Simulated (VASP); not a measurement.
## MoPbO4 (Wulfenite): cell size against the level of theory

Which functional gives the lattice of MoPbO4 (Wulfenite) as experiment finds it, and is a dearer one worth its cost? The levels: LDA, PBEsol, r2SCAN, r2SCAN + rVV10, BLYP + D3(BJ) and rev-vdW-DF2. The start is a cell from a database of measured crystal structures.

Program: VASP 6.6.1. Level of theory: LDA; plane waves and PAW (Mo_sv, Pb_d, O), in the first sound run; inputs show where later runs differ. Results are calculated unless marked as measured.

The experiments to compare with:

For PbMoO4, scheelite-type tetragonal (natural tabular crystal, Mezica mine, 293 K), “Formation mechanisms and environmental influences on the crystal growth of wulfenite” (2024, pmc:11035673) gives, by single-crystal XRD: lattice constant a (a, tabular specimen) 5.4347 ± 0.0005 Å [natural mineral crystal; only very rare substitutions possible]; lattice constant c (c, tabular specimen) 12.1085 ± 0.0013 Å [natural mineral crystal; only very rare substitutions possible].

Most raw output is cut from this account.

### Step 1. Starting point

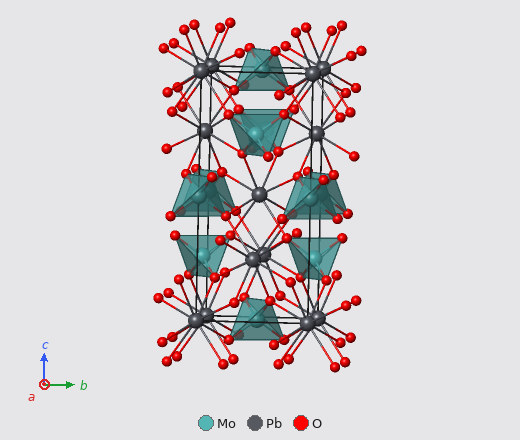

The starting structure, seen slightly off an axis (molybdenum teal, lead dark grey, oxygen red). This picture shows the conventional cell, with its axes. Some periodic images of atoms are drawn too.

As a file:

```cif
data_structure
_symmetry_space_group_name_H-M 'I4_1/a:1'
_symmetry_Int_Tables_number 88
_cell_length_a 5.4312
_cell_length_b 5.4312
_cell_length_c 12.1065
_cell_angle_alpha 90.000
_cell_angle_beta 90.000
_cell_angle_gamma 90.000
_cell_volume 357.12
loop_
_atom_site_label
_atom_site_type_symbol
_atom_site_symmetry_multiplicity
_atom_site_Wyckoff_symbol
_atom_site_fract_x
_atom_site_fract_y
_atom_site_fract_z
_atom_site_occupancy
Mo1 Mo 4 b 0.00000 0.00000 0.50000 1
Pb1 Pb 4 a 0.50000 0.50000 0.50000 1
O1 O 16 f 0.76480 0.86340 0.58110 1
```

### Step 2. Relaxation with LDA

The start need not lie at this functional's minimum. ISIF = 3 frees volume, shape and positions, and EDIFFG sets the threshold on forces and stress at which the search stops. LDA, the lowest rung, knows the local density alone.

The input, INCAR:

```
SYSTEM = MoPbO4
PREC = Accurate
ENCUT = 560
EDIFF = 1E-06
NELM = 100
ISMEAR = -1
SIGMA = 0.05
LREAL = .FALSE.
ALGO = Normal
GGA = CA
NBANDS = 64
LASPH = .TRUE.
LORBIT = 11
LWAVE = .FALSE.
LCHARG = .FALSE.
KPAR = 8
IBRION = 2
NSW = 60
ISIF = 3
EDIFFG = -0.01
```

The input, POSCAR:

```
MoPbO4
1.0
   -5.4312000000      0.0000000000      0.0000000000
    0.0000000000      5.4312000000      0.0000000000
    2.7156000000     -2.7156000000     -6.0532500000
Mo Pb O
2 2 8
Direct
    0.2500000000      0.7500000000      0.5000000000
    0.5000000000      0.5000000000      0.0000000000
    0.7500000000      0.2500000000      0.5000000000
    0.0000000000      0.0000000000      0.0000000000
    0.0959000000      0.6945000000      0.6622000000
    0.4445000000      0.8163000000      0.1622000000
    0.5663000000      0.9677000000      0.6622000000
    0.7177000000      0.3459000000      0.1622000000
    0.6541000000      0.5555000000      0.8378000000
    0.3055000000      0.4337000000      0.3378000000
    0.1837000000      0.2823000000      0.8378000000
    0.0323000000      0.9041000000      0.3378000000
```

The input, KPOINTS:

```
Automatic mesh
0
Gamma
4 4 4
0 0 0
```

PAW data sets: Mo_sv, Pb_d and O (PBE family, release 64).

Run with:

```console
$ mpirun -np 8 vasp_std
```

Wall time 8.8 min (8 MPI ranks of AMD EPYC 7R43, shared host); peak memory 2.9 GiB; 69 min of CPU time.

This run has no spin polarisation, although Mo can carry a moment. The gap is read on the k-mesh alone, so it is an upper bound where the band edges lie off the mesh. The PAW data sets were made with PBE, though LDA sets exist; this is a small mismatch. The run keeps the 8 symmetry operations of its start, so it cannot find a distortion of lower symmetry.

The steps of the relaxation (22 of 27):

```tsv
step	energy less that of the first step (eV)	largest force (eV/Å)	pressure (GPa)	volume (Å³)
1	0.0000	0.1740	-3.13	178.56
2	-0.0531	0.7795	2.47	171.15
3	-0.0605	0.6224	0.94	173.02
5	-0.1068	0.0926	0.23	169.98
6	-0.1068	0.0928	0.25	170.04
7	-0.1085	0.0876	-0.11	170.39
8	-0.1097	0.1046	-0.64	170.95
10	-0.1129	0.0679	-0.48	171.01
11	-0.1158	0.1030	-0.24	171.11
12	-0.1142	0.2793	0.22	171.30
13	-0.1163	0.1618	-0.08	171.17
15	-0.1220	0.0918	-0.48	171.21
16	-0.1244	0.0239	-1.11	171.25
17	-0.1267	0.0278	-0.83	170.82
18	-0.1284	0.1096	-0.08	169.70
20	-0.1294	0.0648	-0.28	169.80
21	-0.1309	0.0281	-0.31	169.33
22	-0.1310	0.0426	-0.34	169.22
23	-0.1313	0.0183	0.12	168.76
25	-0.1314	0.0127	0.02	168.88
26	-0.1314	0.0120	0.01	168.88
27	-0.1315	0.0097	0.00	168.88
```

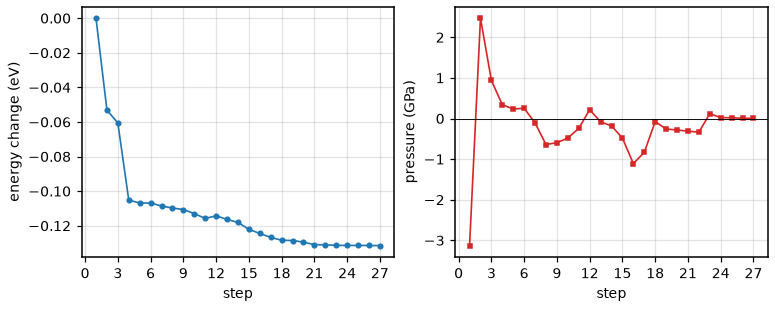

Energy and pressure along the relaxation.

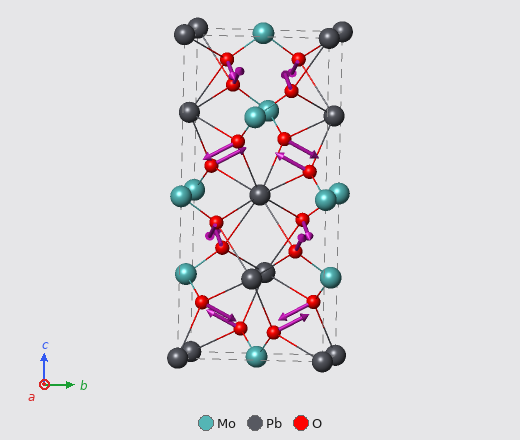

Displacements in the relaxation, exaggerated, measured against the changing cell; the longest in the cell stands for 0.08 Å. Some periodic images of atoms are drawn too.

```tsv
conventional cell, symmetrised	before	after	change
a (Å)	5.431	5.381	-0.9 %
b (Å)	5.431	5.381	-0.9 %
c (Å)	12.107	11.666	-3.6 %
volume (Å³/atom)	14.88	14.07	-5.4 %
```

The atoms that moved most (Å, as changes of fractional coordinates times the final cell):

```tsv
atom	dx	dy	dz	length
O9	0.021	0.065	0.036	0.077
O5	-0.021	-0.065	-0.036	0.077
O12	0.065	-0.021	0.036	0.077
O8	-0.065	0.021	-0.036	0.077
O6	0.065	-0.021	-0.036	0.077
O10	-0.065	0.021	0.036	0.077
O11	-0.021	-0.065	0.036	0.077
O7	0.021	0.065	-0.036	0.077
```

The relaxed structure:

```xyz
12
Lattice="-5.3809 0.0000 0.0000 0.0000 5.3809 0.0000 2.6904 -2.6904 -5.8328" Properties=species:S:1:pos:R:3 pbc="T T T"
Mo    0.0000    2.6904   -2.9164
Mo   -2.6904    2.6904    0.0000
Pb   -2.6904    0.0000   -2.9164
Pb    0.0000    0.0000    0.0000
O     1.2443    1.8901   -3.8982
O    -1.8901    3.9347   -0.9818
O    -1.2443    3.4907   -3.8982
O    -3.4907    1.4461   -0.9818
O    -1.2443    0.8003   -4.8510
O    -0.8003    1.4461   -1.9346
O     1.2443   -0.8003   -4.8510
O     0.8003    3.9347   -1.9346
```

A gap read on the k-mesh alone can miss the band edges.

This step gave:

```
electrons                       : 104
bands                           : 64
irreducible k-points            : 14
symmetry operations             : 8
free energy (TOTEN)             : -100.5409 eV
Fermi energy                    : 5.234 eV
pressure                        : 0.003473 GPa
metallic                        : no
valence top at k                : 0.5, 0.25, 0
conduction bottom at k          : 0.5, 0, 0
least direct gap at k           : 0.5, 0, 0.25
SCF cycles over all ionic steps : 194
gap on the k-mesh               : 2.367 eV
least direct gap on the k-mesh  : 2.486 eV
```

It ends with a largest force of 0.010 eV/Å and a pressure of 0.00 GPa. The volume lies -5.4 % from that of the database's start, which holds the thermal and zero-point expansion of its experiment. LDA is known to overbind. The conventional cell has a = 5.381 and c = 11.666 Å.

### Step 3. Relaxation with PBEsol

This step: PBEsol; plane waves and PAW (Mo_sv, Pb_d, O) (VASP 6.6.1).

PBEsol restores the gradient expansion of exchange and is tuned for the cells of solids.

Edit INCAR of step 2 so:

```diff
@@ -9,3 +9,3 @@
 ALGO = Normal
-GGA = CA
+GGA = PS
 NBANDS = 64
```

POSCAR is that of step 2.

KPOINTS is that of step 2.

Run with:

```console
$ mpirun -np 8 vasp_std
```

Run time: 6.7 min. Hardware: 8 MPI ranks; peak memory 3.5 GiB.

The PAW data sets were made with PBE, which is usual practice but a small mismatch for other functionals.

Step by step:

```tsv
step	energy less that of the first step (eV)	largest force (eV/Å)	pressure (GPa)	volume (Å³)
1	0.0000	0.2832	0.23	178.56
2	0.0088	0.3796	-2.40	179.12
3	-0.0063	0.0318	-0.83	178.78
4	-0.0126	0.0347	-0.20	177.19
5	-0.0131	0.0399	-0.02	176.69
6	-0.0131	0.0405	-0.01	176.59
7	-0.0131	0.0432	0.08	176.40
8	-0.0131	0.0411	0.03	176.54
9	-0.0138	0.0370	0.07	176.51
10	-0.0152	0.0479	0.22	176.40
11	-0.0161	0.1114	0.47	176.19
12	-0.0163	0.1071	0.43	176.20
13	-0.0167	0.0927	0.35	176.24
14	-0.0172	0.0639	0.19	176.32
15	-0.0173	0.0085	-0.15	176.49
16	-0.0174	0.0310	-0.01	176.42
17	-0.0174	0.0326	0.00	176.41
18	-0.0174	0.0291	0.00	176.41
19	-0.0175	0.0190	-0.03	176.39
20	-0.0176	0.0044	-0.07	176.34
```

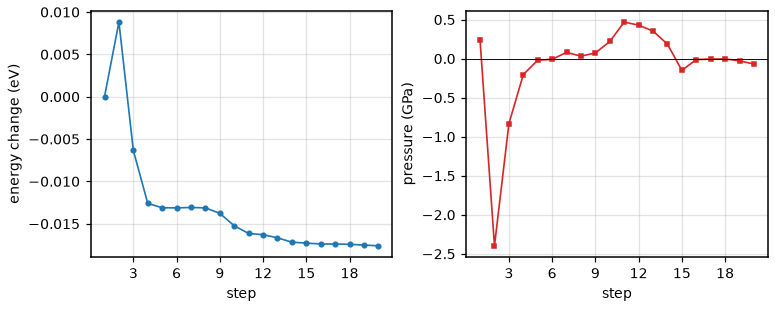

Energy and pressure along the relaxation.

```tsv
conventional cell, symmetrised	before	after	change
a (Å)	5.431	5.432	+0.0 %
b (Å)	5.431	5.432	+0.0 %
c (Å)	12.107	11.955	-1.3 %
volume (Å³/atom)	14.88	14.70	-1.2 %
```

The atoms that moved most (Å, as changes of fractional coordinates times the final cell):

```tsv
atom	dx	dy	dz	length
O10	-0.026	0.007	0.013	0.029
O6	0.026	-0.007	-0.013	0.029
O9	0.007	0.026	0.013	0.029
O5	-0.007	-0.026	-0.013	0.029
O7	0.007	0.026	-0.013	0.029
O11	-0.007	-0.026	0.013	0.029
O8	-0.026	0.007	-0.013	0.029
O12	0.026	-0.007	0.013	0.029
```

The relaxed structure:

```xyz
12
Lattice="-5.4315 0.0000 0.0000 0.0000 5.4315 0.0000 2.7158 -2.7158 -5.9775" Properties=species:S:1:pos:R:3 pbc="T T T"
Mo    0.0000    2.7158   -2.9887
Mo   -2.7158    2.7158    0.0000
Pb   -2.7158    0.0000   -2.9887
Pb    0.0000    0.0000    0.0000
O     1.2707    1.9482   -3.9710
O    -1.9482    3.9864   -0.9822
O    -1.2707    3.4833   -3.9710
O    -3.4833    1.4451   -0.9822
O    -1.2707    0.7676   -4.9952
O    -0.7676    1.4451   -2.0065
O     1.2707   -0.7676   -4.9952
O     0.7676    3.9864   -2.0065
```

Numbers from this step:

```
free energy (TOTEN)             : -95.2735 eV
Fermi energy                    : 4.803 eV
pressure                        : -0.06788 GPa
SCF cycles over all ionic steps : 131
gap on the k-mesh               : 2.607 eV
least direct gap on the k-mesh  : 2.703 eV
```

It ends at 14.70 Å³/atom, -1.2 % from the start, with -0.07 GPa left. The conventional cell has a = 5.432 and c = 11.955 Å.

### Step 4. Relaxation with r2SCAN

This step: r2SCAN; plane waves and PAW (Mo_sv, Pb_d, O) (VASP 6.6.1).

r2SCAN adds the kinetic-energy density, costs more than a GGA and is run with LASPH.

Edit INCAR of step 3 so:

```diff
@@ -9,5 +9,5 @@
 ALGO = Normal
-GGA = PS
+METAGGA = R2SCAN
+LASPH = .TRUE.
 NBANDS = 64
-LASPH = .TRUE.
 LORBIT = 11
```

POSCAR is that of step 3.

KPOINTS is that of step 3.

Run with:

```console
$ mpirun -np 8 vasp_std
```

Elapsed: 23 min, on 8 MPI ranks; peak memory 3.3 GiB.

Step by step:

```tsv
step	energy less that of the first step (eV)	largest force (eV/Å)	pressure (GPa)	volume (Å³)
1	0.0000	0.2215	1.37	178.56
2	0.0388	0.6598	-3.22	181.87
3	-0.0065	0.0418	0.06	179.46
4	-0.0065	0.0380	0.08	179.44
5	-0.0074	0.0276	0.04	179.65
6	-0.0080	0.0289	-0.04	179.98
7	-0.0081	0.0321	-0.06	180.06
8	-0.0085	0.0238	-0.13	180.00
9	-0.0090	0.0619	-0.31	179.84
10	-0.0091	0.0579	-0.29	179.80
11	-0.0094	0.0447	-0.23	179.68
12	-0.0097	0.0208	-0.02	179.43
13	-0.0097	0.0148	0.02	179.36
14	-0.0097	0.0112	0.05	179.32
15	-0.0097	0.0134	0.05	179.34
16	-0.0097	0.0146	0.05	179.35
17	-0.0097	0.0118	0.05	179.36
18	-0.0098	0.0089	0.04	179.39
19	-0.0099	0.0057	0.03	179.45
```

```tsv
conventional cell, symmetrised	before	after	change
a (Å)	5.431	5.460	+0.5 %
b (Å)	5.431	5.460	+0.5 %
c (Å)	12.107	12.039	-0.6 %
volume (Å³/atom)	14.88	14.95	+0.5 %
```

The atoms that moved most (Å, as changes of fractional coordinates times the final cell):

```tsv
atom	dx	dy	dz	length
O9	0.010	0.013	0.006	0.018
O12	0.013	-0.010	0.006	0.018
O11	-0.010	-0.013	0.006	0.018
O5	-0.010	-0.013	-0.006	0.018
O8	-0.013	0.010	-0.006	0.018
O7	0.010	0.013	-0.006	0.018
O10	-0.013	0.010	0.006	0.018
O6	0.013	-0.010	-0.006	0.018
```

The relaxed structure:

```xyz
12
Lattice="-5.4601 0.0000 0.0000 0.0000 5.4601 0.0000 2.7300 -2.7300 -6.0194" Properties=species:S:1:pos:R:3 pbc="T T T"
Mo    0.0000    2.7300   -3.0097
Mo   -2.7300    2.7300    0.0000
Pb   -2.7300    0.0000   -3.0097
Pb    0.0000    0.0000    0.0000
O     1.2746    1.9708   -3.9925
O    -1.9708    4.0047   -0.9828
O    -1.2746    3.4893   -3.9925
O    -3.4893    1.4554   -0.9828
O    -1.2746    0.7592   -5.0366
O    -0.7592    1.4554   -2.0269
O     1.2746   -0.7592   -5.0366
O     0.7592    4.0047   -2.0269
```

It ends at 14.95 Å³/atom, +0.5 % from the start, with 0.03 GPa left. The conventional cell has a = 5.460 and c = 12.039 Å.

### Step 5. Relaxation with r2SCAN + rVV10

This step: r2SCAN with rVV10; plane waves and PAW (Mo_sv, Pb_d, O) (VASP 6.6.1).

LUSE_VDW switches on a nonlocal correlation term for dispersion.

Edit INCAR of step 4 so:

```diff
@@ -10,2 +10,6 @@
 METAGGA = R2SCAN
+LUSE_VDW = .TRUE.
+IVDW_NL = 2
+BPARAM = 11.95
+CPARAM = 0.0093
 LASPH = .TRUE.
```

POSCAR is that of step 4.

KPOINTS is that of step 4.

Run with:

```console
$ mpirun -np 8 vasp_std
```

Run time: 36 min. Hardware: 8 MPI ranks; peak memory 6.1 GiB; 4.8 h of CPU time.

Relaxation path:

```tsv
step	energy less that of the first step (eV)	largest force (eV/Å)	pressure (GPa)	volume (Å³)
1	0.0000	0.2731	0.26	178.56
2	0.0108	0.4030	-2.42	179.19
3	-0.0056	0.0369	-0.76	178.79
4	-0.0110	0.0423	-0.16	177.38
5	-0.0115	0.0476	0.04	176.86
6	-0.0115	0.0478	0.03	176.82
7	-0.0115	0.0490	0.08	176.73
8	-0.0115	0.0483	0.08	176.77
9	-0.0124	0.0462	0.05	176.74
10	-0.0148	0.0421	-0.01	176.67
11	-0.0170	0.0497	-0.16	176.51
12	-0.0163	0.0995	0.53	176.11
13	-0.0172	0.0116	0.09	176.37
14	-0.0172	0.0117	0.08	176.37
15	-0.0174	0.0097	0.03	176.46
```

```tsv
conventional cell, symmetrised	before	after	change
a (Å)	5.431	5.436	+0.1 %
b (Å)	5.431	5.436	+0.1 %
c (Å)	12.107	11.945	-1.3 %
volume (Å³/atom)	14.88	14.71	-1.2 %
```

The atoms that moved most (Å, as changes of fractional coordinates times the final cell):

```tsv
atom	dx	dy	dz	length
O12	0.026	-0.010	0.015	0.031
O8	-0.026	0.010	-0.015	0.031
O11	-0.010	-0.026	0.015	0.031
O7	0.010	0.026	-0.015	0.031
O5	-0.010	-0.026	-0.015	0.031
O9	0.010	0.026	0.015	0.031
O10	-0.026	0.010	0.015	0.031
O6	0.026	-0.010	-0.015	0.031
```

Final coordinates:

```
Mo Pb O
1.0
    -5.43557    0.00000    0.00000
     0.00000    5.43557    0.00000
     2.71779   -2.71779   -5.97262
Mo Pb O
2 2 8
Direct
  0.25000 0.75000 0.50000
  0.50000 0.50000 0.00000
  0.75000 0.25000 0.50000
  0.00000 0.00000 0.00000
  0.09900 0.69100 0.66469
  0.44100 0.81569 0.16469
  0.56569 0.97368 0.66469
  0.72368 0.34900 0.16469
  0.65100 0.55900 0.83531
  0.30900 0.43431 0.33531
  0.18431 0.27632 0.83531
  0.02632 0.90100 0.33531
```

It ends at 14.71 Å³/atom, -1.2 % from the start, with 0.03 GPa left. The conventional cell has a = 5.436 and c = 11.945 Å. Against plain r2SCAN, the dispersion term moves a by -0.4 % and c by -0.8 %.

### Step 6. Relaxation with BLYP + D3(BJ)

This step: BLYP with D3(BJ); plane waves and PAW (Mo_sv, Pb_d, O) (VASP 6.6.1).

BLYP comes from molecular chemistry and underbinds dense solids. A dispersion term adds the long-range attraction that semilocal functionals lack. D3 with Becke-Johnson damping keeps a finite attraction at short range.

The input, INCAR:

```
SYSTEM = MoPbO4
PREC = Accurate
ENCUT = 560
EDIFF = 1E-06
NELM = 100
ISMEAR = -1
SIGMA = 0.05
LREAL = .FALSE.
ALGO = Normal
GGA = B5
ALDAX = 1
AGGAX = 1
AGGAC = 1
ALDAC = 0
IVDW = 12
VDW_S6 = 1
VDW_S8 = 2.6996
VDW_A1 = 0.4298
VDW_A2 = 4.2359
NBANDS = 64
LASPH = .TRUE.
LORBIT = 11
LWAVE = .FALSE.
LCHARG = .FALSE.
KPAR = 8
IBRION = 2
NSW = 60
ISIF = 3
EDIFFG = -0.01
```

POSCAR is that of step 5.

KPOINTS is that of step 5.

Run with:

```console
$ mpirun -np 8 vasp_std
```

It took 14 min on 8 MPI ranks; peak memory 3.6 GiB.

It ends at 15.22 Å³/atom, +2.3 % from the start, with 0.05 GPa left. The conventional cell has a = 5.480 and c = 12.161 Å.

### Step 7. Relaxation with rev-vdW-DF2

This step: rev-vdW-DF2; plane waves and PAW (Mo_sv, Pb_d, O) (VASP 6.6.1).

rev-vdW-DF2 revises the exchange of vdW-DF2 for solids.

The input, INCAR:

```
SYSTEM = MoPbO4
PREC = Accurate
ENCUT = 560
EDIFF = 1E-06
NELM = 100
ISMEAR = -1
SIGMA = 0.05
LREAL = .FALSE.
ALGO = Normal
GGA = MK
AGGAC = 0
LUSE_VDW = .TRUE.
PARAM1 = 0.1234
PARAM2 = 0.711357
ZAB_VDW = -1.8867
LASPH = .TRUE.
NBANDS = 64
LORBIT = 11
LWAVE = .FALSE.
LCHARG = .FALSE.
KPAR = 8
IBRION = 2
NSW = 60
ISIF = 3
EDIFFG = -0.01
```

POSCAR is that of step 6.

KPOINTS is that of step 6.

Run with:

```console
$ mpirun -np 8 vasp_std
```

Wall time 23 min (8 MPI ranks); peak memory 7 GiB; 3 h of CPU time.

It ends at 15.03 Å³/atom, +1.0 % from the start, with 0.03 GPa left. The conventional cell has a = 5.461 and c = 12.093 Å.

### Step 8. The cells as a table

This step: relaxed cells at several levels; plane waves and PAW (VASP 6.6.1).

This step runs nothing: it gathers the runs above.

Lengths are those of the conventional cell; cost is the wall time of each run, as given at its step, times its ranks, without the set-up around it. Results by level, by row:

```tsv
level	volume (Å³/atom)	change from the start (%)	a (Å)	c (Å)	cost (core minutes)
LDA	14.07	-5.4	5.381	11.67	70.1
PBEsol	14.7	-1.2	5.432	11.96	53.2
r2SCAN	14.95	0.5	5.46	12.04	180
r2SCAN + rVV10	14.71	-1.2	5.436	11.95	290
BLYP + D3(BJ)	15.22	2.3	5.48	12.16	114
rev-vdW-DF2	15.03	1	5.461	12.09	183
```

### Step 9. Results

| Quantity | Value |
| --- | --- |
| volume, LDA | 14.07 Å³/atom |
| volume, PBEsol | 14.70 Å³/atom |
| volume, r2SCAN | 14.95 Å³/atom |
| volume, r2SCAN + rVV10 | 14.71 Å³/atom |
| volume, BLYP + D3(BJ) | 15.22 Å³/atom |
| volume, rev-vdW-DF2 | 15.03 Å³/atom |

For MoPbO4 (Wulfenite) the levels give volumes between 14.07 Å³/atom (LDA) and 15.22 Å³/atom (BLYP + D3(BJ)), a spread of 8.1 %, while the cost of the finished runs spans a factor of 5.5. Within 1 % of experiment on every length: r2SCAN, BLYP + D3(BJ) and rev-vdW-DF2. The nearest, rev-vdW-DF2, took 1.6 times the core time of BLYP + D3(BJ) and lowers the largest miss from 0.84 to 0.48 %. Thermal and zero-point expansion, often some tenths of a per cent in length, bear on this order: with the measured lengths lowered by an assumed 0.4 % the nearest becomes r2SCAN. The costs hold the number of ionic steps as well as the price of the functional. Adding rVV10 to r2SCAN changes the volume by -1.7 % (a by -0.4 % and c by -0.8 %). Within 0.02 Å all end in space group I4_1/a; the runs can't lower the symmetry of the start. Magnetism was not tested. Spin-orbit coupling is left out. Each is a single relaxation on the plane waves of the start cell, so larger changes of volume carry a basis-set error that was not tested here.

Calculation against experiment:

| quantity | measured | LDA | PBEsol | r2SCAN | r2SCAN + rVV10 | BLYP + D3(BJ) | rev-vdW-DF2 |
| --- | --- | --- | --- | --- | --- | --- | --- |
| lattice constant a (Å) | 5.4347 | 5.381 (-1.0 %) | 5.432 (-0.1 %) | 5.460 (+0.5 %) | 5.436 (+0.0 %) | 5.480 (+0.8 %) | 5.461 (+0.5 %) |
| lattice constant c (Å) | 12.1085 | 11.666 (-3.7 %) | 11.955 (-1.3 %) | 12.039 (-0.6 %) | 11.945 (-1.3 %) | 12.161 (+0.4 %) | 12.093 (-0.1 %) |

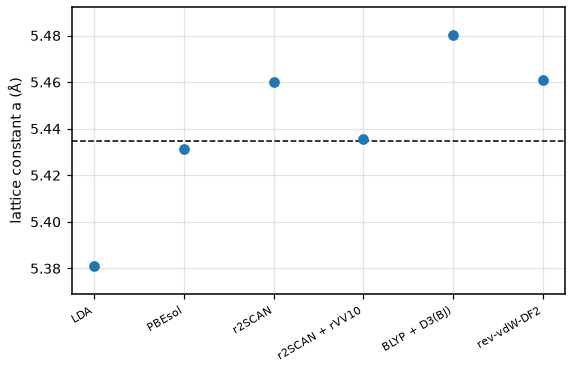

The lattice constant a by level; the dashed line is the measured value.

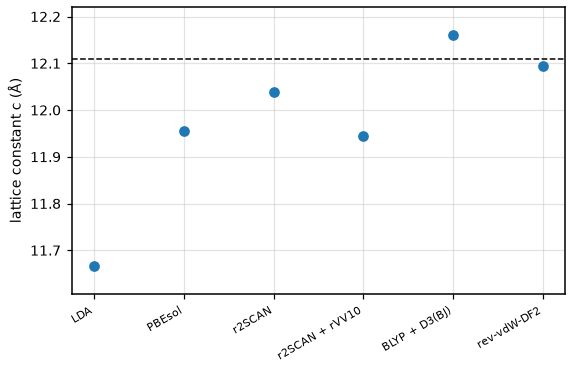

The lattice constant c by level; the dashed line is the measured value.

Measured values from pmc:11035673 (2024).

Verdict: For the lattice constant a, of the levels listed nearest comes r2SCAN + rVV10 (+0.0 %, good agreement) and farthest LDA (-1.0 %, fair agreement). For the lattice constant c, of the levels listed nearest comes rev-vdW-DF2 (-0.1 %, good agreement) and farthest LDA (-3.7 %, a clear miss). The grades are ours: good and fair within 0.7 and 1.5 % for the lattice constant a and 0.8 and 2 % for the lattice constant c. For lattice constants the calculation has a static lattice, without zero-point motion or thermal expansion (measured at up to 293 K).

[Lines on the potential files, build, host, timing and source positions are cut from VASP's logs without a mark.]

[Logs are printed without paths, hosts, clocks, repeated set-up lines and the standing remarks that a program may print on its own settings, such as how far it seeks lower states.]

[Hosts, paths, dates, database ids (printed as entryN), source tags and the programs' standing remarks are cut or masked in the printed files.]

[A measured line is paired with the nearest computed mode of its activity, which favours agreement.]

[In band tables of VASP the shares of atoms and orbitals are scaled to a sum of 1 inside the atoms' spheres.]
